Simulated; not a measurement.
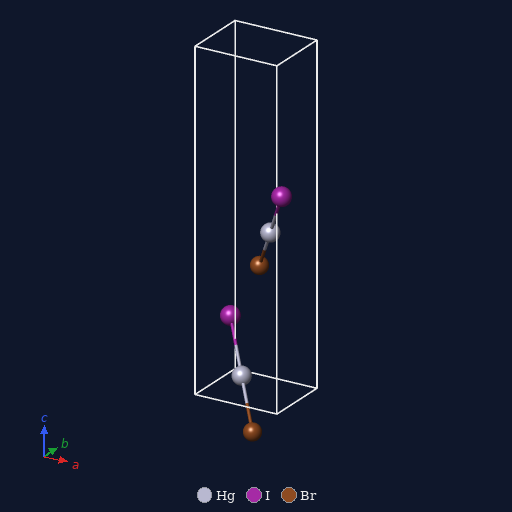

System: HgIBr, space group Cmc2_1 (No. 36). The picture shows the cell.

Input of the run:
```
crystal:
  lattice:
    - [2.2764723743, -3.6010626188, 0.0]
    - [2.2764723743, 3.6010626188, 0.0]
    - [0.0, 0.0, 13.0766249079]
  atoms:
    - { symbol: Hg, position: [0.8421268036, 0.1578731964, 0.5005945275] }
    - { symbol: Hg, position: [0.1578731964, 0.8421268036, 0.0005945275] }
    - { symbol: I, position: [0.8890496773, 0.1109503227, 0.1386232068] }
    - { symbol: I, position: [0.1109503227, 0.8890496773, 0.6386232068] }
    - { symbol: Br, position: [0.5840570717, 0.4159429283, 0.3727812658] }
    - { symbol: Br, position: [0.4159429283, 0.5840570717, 0.8727812658] }
kpoints:
  mp_grid: { grid: [6, 6, 2] }
hamiltonian:
  xc: pbe
scf:
  occupations: { method: fixed }
dielectric: {}
```

Launched with:
```bash
dft run input.yaml --threads 4 --pin off --max-ram 5529MiB --backend cpu --events-out ev --progress --plain --runs-dir out
```

Calculation: Born effective charges by linear response at the zone centre, in units of the proton charge, Cartesian axes of the given cell; DFT, PBE, plane waves, PAW. Level: PBE, no spin polarisation.

- periodic directions: 3
- potentials: PAW
- wave cutoff: 420 eV
- k mesh: 6×6×2

Predict the mean Born effective charge of each atom. The cases: Hg 1; Hg 2; I 1; I 2; Br 1; Br 2.

Hg 1 and Hg 2 share the largest size, 1.99 e, and the charges add up to 0.00 e. Hg 1 and Hg 2 are equally anisotropic; for Hg 1: its diagonal components run from 1.50 to 2.58 e.

```json
{"atom": "Hg 1", "mean Born effective charge (e)": "1.99", "Born charge xx (e)": "1.889", "Born charge zz (e)": "1.499"}
{"atom": "Hg 2", "mean Born effective charge (e)": "1.99", "Born charge xx (e)": "1.889", "Born charge zz (e)": "1.499"}
{"atom": "I 1", "mean Born effective charge (e)": "-0.86", "Born charge xx (e)": "-1.024", "Born charge zz (e)": "-0.366"}
{"atom": "I 2", "mean Born effective charge (e)": "-0.86", "Born charge xx (e)": "-1.024", "Born charge zz (e)": "-0.366"}
{"atom": "Br 1", "mean Born effective charge (e)": "-1.13", "Born charge xx (e)": "-0.865", "Born charge zz (e)": "-1.133"}
{"atom": "Br 2", "mean Born effective charge (e)": "-1.13", "Born charge xx (e)": "-0.865", "Born charge zz (e)": "-1.133"}
```

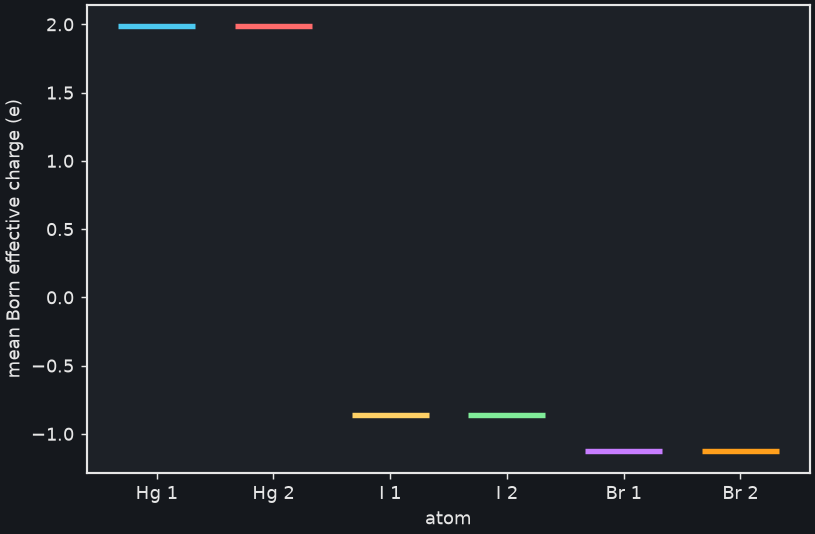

Run time: the run behind this (6 atoms in its input) took 2.5 min of wall time on 4 threads of Arm Neoverse V2. The host was shared, and the program was a development build.
